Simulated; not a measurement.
# BPH$_{4}$O$_{2}$: single-point calculation

- system: BPH$_{4}$O$_{2}$
- method: RKS r2SCAN-D4/def2-TZVPP

The geometry comes from this level: PBE0-D4/def2-TZVP.

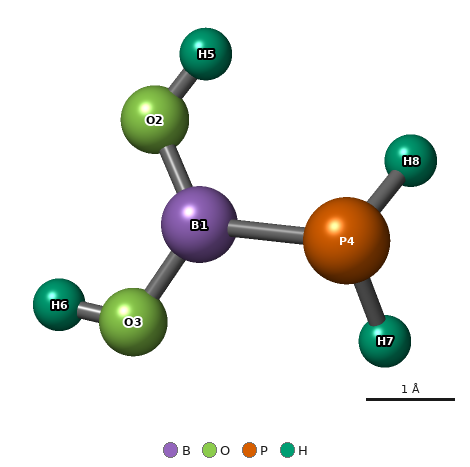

Figure 1. The input geometry (ball-and-stick view, seen at a tilt; atoms are numbered from 1 in the order of the input). Bond lengths as drawn: B–O 1.36 to 1.37 Å, B–P 1.94 Å, H–O 0.96 Å and H–P 1.42 Å.

Input file
```yaml
crystal:
  periodic: [false, false, false]
  atoms:
    - {symbol: B, position_ang: [-1.249084, 0.090863, -0.018639]}
    - {symbol: O, position_ang: [-0.799250, -0.552514, -1.136239]}
    - {symbol: O, position_ang: [-2.577151, 0.348990, 0.084793]}
    - {symbol: P, position_ang: [-0.082487, 0.781812, 1.368589]}
    - {symbol: H, position_ang: [0.144847, -0.716009, -1.149457]}
    - {symbol: H, position_ang: [-3.067813, 0.031865, -0.680929]}
    - {symbol: H, position_ang: [-0.886012, 0.361816, 2.456109]}
    - {symbol: H, position_ang: [0.781947, -0.343713, 1.419150]}
basis:
  gaussian: {orbitals: def2-TZVPP}
hamiltonian: {xc: r2scan, dispersion: d4}
```

Run as:
```bash
dft run in.yaml --threads 8 --pin off --events-out ev --progress --plain --max-ram 19148MiB
```

What the program printed
```
Functional definition: r2SCAN
  name "r2SCAN"
  cite "Furness, Kaplan, Ning, Perdew & Sun, J. Phys. Chem. Lett. 11, 8208 (2020) doi:10.1021/acs.jpclett.0c02405"
  cite "Furness, Kaplan, Ning, Perdew & Sun, J. Phys. Chem. Lett. 11, 9248 (2020) doi:10.1021/acs.jpclett.0c03077"
  parent r2scan
  parameter k0 = 0.174
  parameter k1 = 0.065
  parameter a1 = 4.9479
  exchange = r2scan_x(k0 = k0, k1 = k1, a1 = a1)
  correlation = r2scan_c
994 factors; their error is unknown
mean field evaluation 1: about -14117.9796 eV, gradient 7.2e1 eV
mean field evaluation 2: about -14099.7126 eV, gradient 1.2e2 eV
mean field evaluation 4: about -14126.4122 eV, gradient 4.0e0 eV
mean field evaluation 8: about -14126.4328 eV, gradient 3.1e-1 eV
mean field evaluation 16: about -14126.4329 eV, gradient 2.8e-5 eV
mean field -14126.43286183 eV, -519.1368324321 hartree, gradient 2.8e-5 eV, S^2 0.000000; 0 other end points of the search recorded, 0 dependent functions left out
reference -14126.43287281 eV, -519.1368328358 hartree; 20, 20 occupied and 171, 171 virtual orbitals, 994 factors
Total energy: -14126.46550910 eV, -519.1380321971 hartree
```

Results in brief

- outcome: converged
- total energy: −14126.4655 eV
- mean-field energy: −14126.4329 eV
- dispersion energy: −0.0326 eV
- SCF solution under orbital rotations: stable
- hardware: 8 threads of Arm Neoverse V1, 23 GiB of memory available, shared host
- wall time: 1.4 s (CPU time 7.9 s)
- peak memory: 0.53 GiB
